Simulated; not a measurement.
# CaSi2Ni2: energy against volume

The task, for CaSi2Ni2: follow energy and moments against volume.

A COD entry behind a cell of this session may itself be a prediction, so a difference from it is no test against experiment.

Program: an electronic-structure code. Level of theory: DFT PBE, scalar-relativistic, plane waves, PAW. These are calculated values, not measurements.

1 further run of the same task is left out (set aside as unsound or not needed).

**1. Starting point**

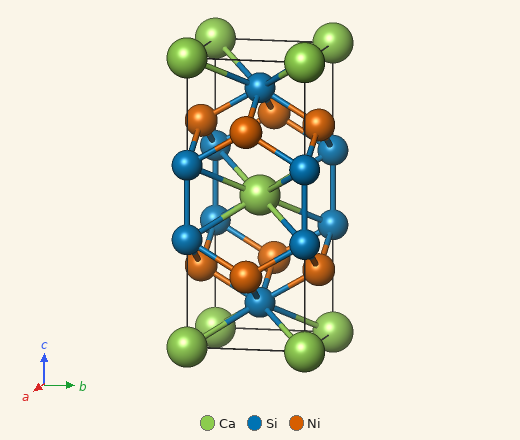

Start, viewed slightly off an axis; calcium green, silicon blue, nickel orange. Atoms on the faces are drawn again on the opposite ones. The cell drawn here is the conventional one.

Coordinates:

```
CELL_PARAMETERS angstrom
-1.99350 1.99350 4.83600
1.99350 -1.99350 4.83600
1.99350 1.99350 -4.83600
ATOMIC_POSITIONS crystal
Ca 0.00000 0.00000 0.00000
Si 0.37110 0.37110 0.00000
Si 0.62890 0.62890 0.00000
Ni 0.25000 0.75000 0.50000
Ni 0.75000 0.25000 0.50000
```

The structure comes from the Crystallography Open Database; it is used as listed.

**2. The base input**

Contents of input.yaml:

```yaml
crystal:
  lattice:
    - [-1.9935, 1.9935, 4.836]
    - [1.9935, -1.9935, 4.836]
    - [1.9935, 1.9935, -4.836]
  atoms:
    - { symbol: Ca, position: [0.0, 0.0, 0.0] }
    - { symbol: Si, position: [0.3711, 0.3711, 0.0] }
    - { symbol: Si, position: [0.6289, 0.6289, 0.0] }
    - { symbol: Ni, position: [0.25, 0.75, 0.5] }
    - { symbol: Ni, position: [0.75, 0.25, 0.5] }
basis:
  ecutwfc: 420
kpoints:
  mp_grid: { grid: [12, 12, 12] }
hamiltonian:
  xc: pbe
scf:
  occupations: { method: gaussian, width: 0.1 }
output:
  forces: true
  stress: true
  eigenvalues: true
  populations: true
  write_density: true
  write_potential: true
  elf: true
  volumetric_format: npy
```

It was run beforehand and gave: -2954.2304 eV/atom at zero smearing, pressure 0.28 GPa, largest force 0.106 eV/Å, no gap on the mesh, in 7 SCF cycles and 36 s.

**3. V/V0 = 1.06, start: large parallel starting moments**

Contents of input.yaml:

```yaml
crystal:
  lattice:
    - [-2.0325981615, 2.0325981615, 4.9308476092]
    - [2.0325981615, -2.0325981615, 4.9308476092]
    - [2.0325981615, 2.0325981615, -4.9308476092]
  atoms:
    - { symbol: Ca, position: [0.0, 0.0, 0.0] }
    - { symbol: Si, position: [0.3711, 0.3711, 0.0] }
    - { symbol: Si, position: [0.6289, 0.6289, 0.0] }
    - { symbol: Ni, position: [0.25, 0.75, 0.5], spin: 3.5 }
    - { symbol: Ni, position: [0.75, 0.25, 0.5], spin: 3.5 }
basis:
  ecutwfc: 420
kpoints:
  mp_grid: { grid: [12, 12, 12] }
hamiltonian:
  xc: pbe
scf:
  occupations: { method: gaussian, width: 0.1 }
  lower_state_search: "off"
output:
  forces: true
  stress: true
  eigenvalues: true
  populations: true
magnetization:
  spin_polarized: true
```

The run is started by

```console
$ dft run input.yaml --threads 1 --pin off --max-ram 2560MiB --backend cpu --events-out ev --progress --plain --runs-dir out
```

The program printed, cut to the lines that bear on the results:

```text
Warning: RAYON_NUM_THREADS=1 ignored (pool sized by the plan → 1); use --threads N
[...]
Pseudopotentials: kind: paw
Pseudopotential: Ca, paw, valence charge 10, recommended cutoff 420 eV (normal), Ca.paw
Pseudopotential: Si, paw, valence charge 4, recommended cutoff 420 eV (normal), Si.paw
Pseudopotential: Ni, paw, valence charge 18, recommended cutoff 420 eV (normal), Ni.paw
Functional definition: PBE
[...]
Crystal: 5 atoms, lattice volume = 81.486 Å³
Basis set: ecut = 420 eV, 1637 PW (Γ), exchange–correlation on 80×80×80 points (8 copies of the dense FFT grid, shifted against one another)
Bands: 37, of which v1, the nominal top of the filled ones, is band 27 counted from 1 (26 counted from 0)
Symmetry: 16 space group operations
Space group: I4/mmm (ITA 139), of the structure as read, at distance tolerance 4.3e-5 Å
Magnetic group: BNS 139.531 (UNI 1191), of the structure as read, at distance tolerance 4.3e-5 Å
k-points: 163 of 1728
[...]
Starting moments: Σ|m| = 7 μB on 2 of 5 sites
[...]
SCF iter   1: F=—  HF=-14768.778972 eV  |F-HF|=—  |Δ(HF+E_count)|=         —  Δρ=1.93e-1 (↑1.93e-1 ↓7.34e-2)  dr2=1.15e1  dr2_m=1.27e1  M=2.626 μB ∫|m|=3.270 μB  β_m=0.30  ethr=3.10e-3  ⟨swp⟩=8.5  Hψ=59186  notcnv=0
[...]
spin=Collinear: Kerker preconditioning applied to the charge; magnetization (m = ρ↑ − ρ↓) channel mixes plain (no charge-response kernel on spin).
[...]
spin-set hold released at iteration 8 (site moments contracting): the magnetisation degrees of freedom join the quasi-Newton model from the next iteration; the mixer history was flushed
[...]
WARN: the starting moments were not kept: the SCF closed with an absolute magnetisation of 8.0e-6 μB, where they sum to 7 μB in size (2 sites). That is at most 0.1 of that sum. Measured as dr2_m measures the in/out step, that magnetisation stands 2.6e-11 eV from none, at or under the [...]
SCF converged after 18 iterations
Magnetization: -0.0000 μB (27.0000 up, 27.0000 down)
Absolute magnetization: 0.0000 μB (∫|ρ↑−ρ↓|, with the PAW one-centre terms)
Spin contamination: 0.0000 ħ² per cell (⟨S²⟩ above its minimum at these occupations)
Per-site moments (μB) at R_I (Å): [(-1.8625603370542546e-7, 1.2965098855589954), (-4.5065183752623814e-7, 0.9724587049007594), (-4.5065183752509915e-7, 0.9724587049007594), (-1.832327833183221e-6, 0.9724587049007594), (-1.8323278331484051e-6, 0.9724587049007594)]
Free energy (F): -14771.075803 eV
[...]
E sigma→0 (E₀):  -14771.068810 eV
Entropy (-TS):   -0.013986 eV (-2.797 meV/atom)
Fermi energy:    10.789102 eV
[...]
--- Forces (eV/Å), atoms counted from 1 ---
  atom   1  Ca    -0.00000000     0.00000000    -0.00000000
  atom   2  Si    -0.00000000    -0.00000000    -0.35149886
  atom   3  Si     0.00000000     0.00000000     0.35149886
  atom   4  Ni    -0.00000000     0.00000000     0.00000000
  atom   5  Ni     0.00000000    -0.00000000     0.00000000
[...]
--- Stress (GPa, compression-positive) ---
       -5.797494      -0.000000       0.000000
       -0.000000      -5.797494       0.000000
        0.000000       0.000000      -5.446858
  P = ⅓ Tr σ = -5.6806 GPa (-56.806 kbar)
--- Band table (eV; the first three rows and the last of 326) ---
[...]
--- Löwdin populations: 5 sites ---
  site symbol       q [e]    m [muB]
     0     Ca      8.4132     0.0000
     1     Si      4.7866    -0.0000
     2     Si      4.7866    -0.0000
     3     Ni     17.5828    -0.0000
     4     Ni     17.5828    -0.0000
  spilling = 0.015705 (of n_electrons = 54.000000)
```

It took 2.5 min on 1 thread of Arm Neoverse V1, shared host; peak memory 0.88 GiB.

This run gives -2954.2138 eV/atom at zero smearing, pressure -5.68 GPa, largest force 0.351 eV/Å and no gap on the mesh. The moments have vanished. The log warns that the starting moments were lost.

**4. V/V0 = 1.12, start: large parallel starting moments**

Changes to input.yaml since step 3:

```diff
@@ -2,5 +2,5 @@
   lattice:
-    - [-2.0325981615, 2.0325981615, 4.9308476092]
-    - [2.0325981615, -2.0325981615, 4.9308476092]
-    - [2.0325981615, 2.0325981615, -4.9308476092]
+    - [-2.0702473984, 2.0702473984, 5.0221802953]
+    - [2.0702473984, -2.0702473984, 5.0221802953]
+    - [2.0702473984, 2.0702473984, -5.0221802953]
   atoms:
```

The run is started by

```console
$ dft run input.yaml --threads 1 --pin off --max-ram 2560MiB --backend cpu --events-out ev --progress --plain --runs-dir out
```

The program printed, cut to the lines that bear on the results:

```text
Warning: RAYON_NUM_THREADS=1 ignored (pool sized by the plan → 1); use --threads N
[...]
[... 5 set-up lines as earlier in the session ...]
[...]
Crystal: 5 atoms, lattice volume = 86.099 Å³
Basis set: ecut = 420 eV, 1677 PW (Γ), exchange–correlation on 80×80×80 points (8 copies of the dense FFT grid, shifted against one another)
Bands: 37, of which v1, the nominal top of the filled ones, is band 27 counted from 1 (26 counted from 0)
[... 1 set-up line as earlier in the session ...]
Space group: I4/mmm (ITA 139), of the structure as read, at distance tolerance 4.4e-5 Å
Magnetic group: BNS 139.531 (UNI 1191), of the structure as read, at distance tolerance 4.4e-5 Å
k-points: 163 of 1728
[...]
Starting moments: Σ|m| = 7 μB on 2 of 5 sites
[...]
WARN: the starting moments were not kept: the SCF closed with an absolute magnetisation of 4.4e-6 μB, where they sum to 7 μB in size (2 sites). That is at most 0.1 of that sum. Measured as dr2_m measures the in/out step, that magnetisation stands 4.4e-12 eV from none, at or under the [...]
Free energy (F): -14770.847078 eV
[...]
E sigma→0 (E₀):  -14770.839339 eV
Entropy (-TS):   -0.015478 eV (-3.096 meV/atom)
Fermi energy:    10.053768 eV
[...]
--- Forces (eV/Å), atoms counted from 1 ---
  atom   1  Ca     0.00000000     0.00000000     0.00000000
  atom   2  Si     0.00000000     0.00000000    -0.54663736
  atom   3  Si    -0.00000000     0.00000000     0.54663736
  atom   4  Ni     0.00000000     0.00000000     0.00000000
  atom   5  Ni     0.00000000    -0.00000000     0.00000000
[...]
--- Stress (GPa, compression-positive) ---
      -10.120728       0.000000      -0.000000
        0.000000     -10.120728      -0.000000
        0.000000      -0.000000      -9.672782
  P = ⅓ Tr σ = -9.9714 GPa (-99.714 kbar)
--- Band table (eV; the first three rows and the last of 326) ---
[...]
--- Löwdin populations: 5 sites ---
  site symbol       q [e]    m [muB]
     0     Ca      8.4232    -0.0000
     1     Si      4.7951    -0.0000
     2     Si      4.7951    -0.0000
     3     Ni     17.5792     0.0000
     4     Ni     17.5792     0.0000
  spilling = 0.015339 (of n_electrons = 54.000000)
```

Wall time 2.2 min (1 thread of Arm Neoverse V1, shared host); peak memory 0.9 GiB.

Read-out: -2954.1679 eV/atom at zero smearing, pressure -9.97 GPa, largest force 0.547 eV/Å and no gap on the mesh. The moments have vanished. The log warns that the starting moments were lost.

**5. V/V0 = 1.2, start: large parallel starting moments**

Changes to input.yaml since step 4:

```diff
@@ -2,5 +2,5 @@
   lattice:
-    - [-2.0702473984, 2.0702473984, 5.0221802953]
-    - [2.0702473984, -2.0702473984, 5.0221802953]
-    - [2.0702473984, 2.0702473984, -5.0221802953]
+    - [-2.1184098577, 2.1184098577, 5.1390168406]
+    - [2.1184098577, -2.1184098577, 5.1390168406]
+    - [2.1184098577, 2.1184098577, -5.1390168406]
   atoms:
```

The run is started by

```console
$ dft run input.yaml --threads 1 --pin off --max-ram 2560MiB --backend cpu --events-out ev --progress --plain --runs-dir out
```

The program printed, cut to the lines that bear on the results:

```text
Warning: RAYON_NUM_THREADS=1 ignored (pool sized by the plan → 1); use --threads N
[...]
[... 5 set-up lines as earlier in the session ...]
[...]
Crystal: 5 atoms, lattice volume = 92.249 Å³
Basis set: ecut = 420 eV, 1769 PW (Γ), exchange–correlation on 80×80×80 points (8 copies of the dense FFT grid, shifted against one another)
Bands: 37, of which v1, the nominal top of the filled ones, is band 27 counted from 1 (26 counted from 0)
[... 1 set-up line as earlier in the session ...]
Space group: I4/mmm (ITA 139), of the structure as read, at distance tolerance 4.5e-5 Å
Magnetic group: BNS 139.531 (UNI 1191), of the structure as read, at distance tolerance 4.5e-5 Å
k-points: 163 of 1728
[...]
Starting moments: Σ|m| = 7 μB on 2 of 5 sites
[...]
WARN: the starting moments were not kept: the SCF closed with an absolute magnetisation of 4.2e-6 μB, where they sum to 7 μB in size (2 sites). That is at most 0.1 of that sum. Measured as dr2_m measures the in/out step, that magnetisation stands 9.5e-13 eV from none, at or under the [...]
Free energy (F): -14770.384329 eV
[...]
E sigma→0 (E₀):  -14770.375661 eV
Entropy (-TS):   -0.017336 eV (-3.467 meV/atom)
Fermi energy:    9.183417 eV
[...]
--- Forces (eV/Å), atoms counted from 1 ---
  atom   1  Ca     0.00000000    -0.00000000    -0.00000000
  atom   2  Si     0.00000000    -0.00000000    -0.74549477
  atom   3  Si    -0.00000000     0.00000000     0.74549477
  atom   4  Ni    -0.00000000     0.00000000     0.00000000
  atom   5  Ni     0.00000000    -0.00000000    -0.00000000
[...]
--- Stress (GPa, compression-positive) ---
      -14.022720      -0.000000       0.000000
       -0.000000     -14.022720      -0.000000
        0.000000      -0.000000     -13.481944
  P = ⅓ Tr σ = -13.8425 GPa (-138.425 kbar)
--- Band table (eV; the first three rows and the last of 326) ---
[...]
--- Löwdin populations: 5 sites ---
  site symbol       q [e]    m [muB]
     0     Ca      8.4350    -0.0000
     1     Si      4.8043    -0.0000
     2     Si      4.8043    -0.0000
     3     Ni     17.5762     0.0000
     4     Ni     17.5762     0.0000
  spilling = 0.014889 (of n_electrons = 54.000000)
```

Wall time 2.5 min (1 thread of Arm Neoverse V1, shared host); peak memory 0.94 GiB.

Read-out: -2954.0751 eV/atom at zero smearing, pressure -13.84 GPa, largest force 0.745 eV/Å and no gap on the mesh. The moments have vanished. The log warns that the starting moments were lost.

**6. V/V0 = 1.3, start: large parallel starting moments**

Changes to input.yaml since step 5:

```diff
@@ -2,5 +2,5 @@
   lattice:
-    - [-2.1184098577, 2.1184098577, 5.1390168406]
-    - [2.1184098577, -2.1184098577, 5.1390168406]
-    - [2.1184098577, 2.1184098577, -5.1390168406]
+    - [-2.1756917124, 2.1756917124, 5.2779759825]
+    - [2.1756917124, -2.1756917124, 5.2779759825]
+    - [2.1756917124, 2.1756917124, -5.2779759825]
   atoms:
```

The run is started by

```console
$ dft run input.yaml --threads 1 --pin off --max-ram 2560MiB --backend cpu --events-out ev --progress --plain --runs-dir out
```

The program printed, cut to the lines that bear on the results:

```text
Warning: RAYON_NUM_THREADS=1 ignored (pool sized by the plan → 1); use --threads N
[...]
[... 5 set-up lines as earlier in the session ...]
[...]
Crystal: 5 atoms, lattice volume = 99.936 Å³
Basis set: ecut = 420 eV, 1945 PW (Γ), exchange–correlation on 90×90×90 points (8 copies of the dense FFT grid, shifted against one another)
Bands: 37, of which v1, the nominal top of the filled ones, is band 27 counted from 1 (26 counted from 0)
[... 1 set-up line as earlier in the session ...]
Space group: I4/mmm (ITA 139), of the structure as read, at distance tolerance 4.6e-5 Å
Magnetic group: BNS 139.531 (UNI 1191), of the structure as read, at distance tolerance 4.6e-5 Å
k-points: 163 of 1728
[...]
Starting moments: Σ|m| = 7 μB on 2 of 5 sites
[...]
WARN: the starting moments were not kept: the SCF closed with an absolute magnetisation of 3.0e-6 μB, where they sum to 7 μB in size (2 sites). That is at most 0.1 of that sum. Measured as dr2_m measures the in/out step, that magnetisation stands 3.2e-12 eV from none, at or under the [...]
Free energy (F): -14769.645147 eV
[...]
E sigma→0 (E₀):  -14769.635467 eV
Entropy (-TS):   -0.019360 eV (-3.872 meV/atom)
Fermi energy:    8.240378 eV
[...]
--- Forces (eV/Å), atoms counted from 1 ---
  atom   1  Ca    -0.00000000     0.00000000    -0.00000000
  atom   2  Si     0.00000000     0.00000000    -0.91969744
  atom   3  Si     0.00000000    -0.00000000     0.91969744
  atom   4  Ni     0.00000000    -0.00000000     0.00000000
  atom   5  Ni     0.00000000     0.00000000     0.00000000
[...]
--- Stress (GPa, compression-positive) ---
      -16.879718      -0.000000       0.000000
       -0.000000     -16.879718      -0.000000
        0.000000      -0.000000     -16.248050
  P = ⅓ Tr σ = -16.6692 GPa (-166.692 kbar)
--- Band table (eV; the first three rows and the last of 326) ---
[...]
--- Löwdin populations: 5 sites ---
  site symbol       q [e]    m [muB]
     0     Ca      8.4487     0.0000
     1     Si      4.8120    -0.0000
     2     Si      4.8120    -0.0000
     3     Ni     17.5754    -0.0000
     4     Ni     17.5754    -0.0000
  spilling = 0.014380 (of n_electrons = 54.000000)
```

Run time: 2.5 min. Hardware: 1 thread of Arm Neoverse V1, shared host; peak memory 1 GiB.

Result: -2953.9271 eV/atom at zero smearing, pressure -16.67 GPa, largest force 0.920 eV/Å and no gap on the mesh. The moments have vanished. The log warns that the starting moments were lost.

**7. Summary: the volume**

The cell is scaled evenly at fixed fractional positions; V0 is the volume of the base cell. Start: large parallel starting moments.

```
V/V0  energy above the lowest (meV/atom)  pressure (GPa)
1.06                                0.00            -5.7
1.12                                45.9           -10.0
1.20                                 139           -13.8
1.30                                 287           -16.7
```

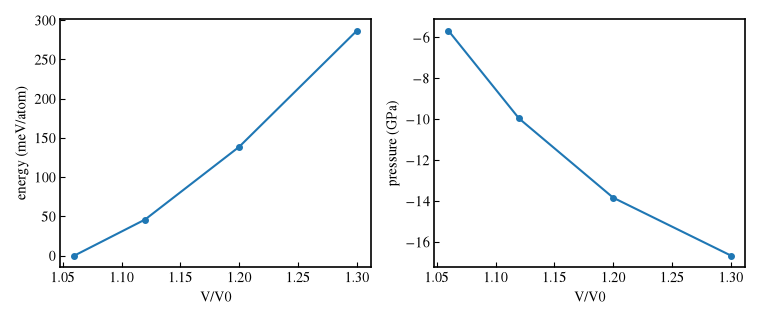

Energy above the lowest point and pressure against volume.

**8. Summary of results**

| quantity | value |
| --- | --- |
| lowest point, start “large parallel starting moments” | V/V0 = 1.06 |

What this shows: For the start “large parallel starting moments” the lowest point lies at V/V0 = 1.06, the smallest volume tried; all points are expanded cells, and the minimum lies below them. From this start no run keeps a moment; that shows where this start leads, and other orders were not tried at these volumes.
